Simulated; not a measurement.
# Which axis? Three views of Na₃Sb

Na₃Sb, hexagonal, space group P6₃/mmc (No. 194), with a = 5.370 Å and c = 9.551 Å. Cell and atoms were relaxed with PBE.

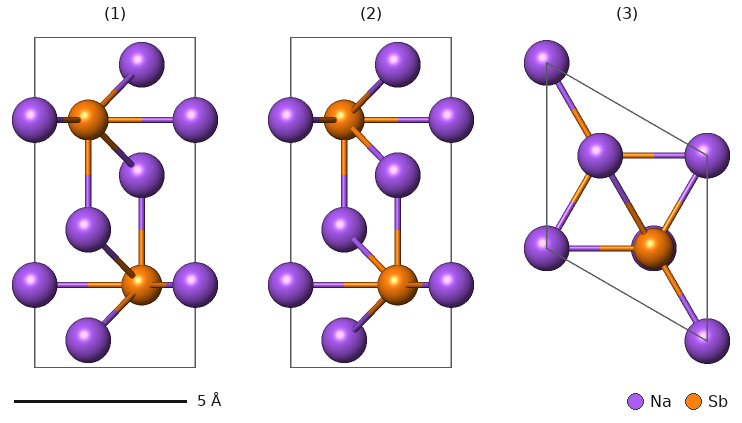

**Which panel looks down c?** Panel (3). Down c the outline of a hexagonal cell is a rhombus with angles of 60° and 120°, 5.37 Å on a side. The other two show rectangles of 4.65 by 9.55 Å, since a and b make an angle of 120° and so one of them is seen foreshortened.

Atoms that lie behind one another merge in such a view: the 14 balls drawn show at 10 places down a, 10 places down b and 6 places down c.

The run (cell relaxation, PBE, Na3Sb, 8 atoms, k-mesh 6×6×4, cutoff 420 eV) took 15 s on 4 threads of Arm Neoverse V1, shared host.
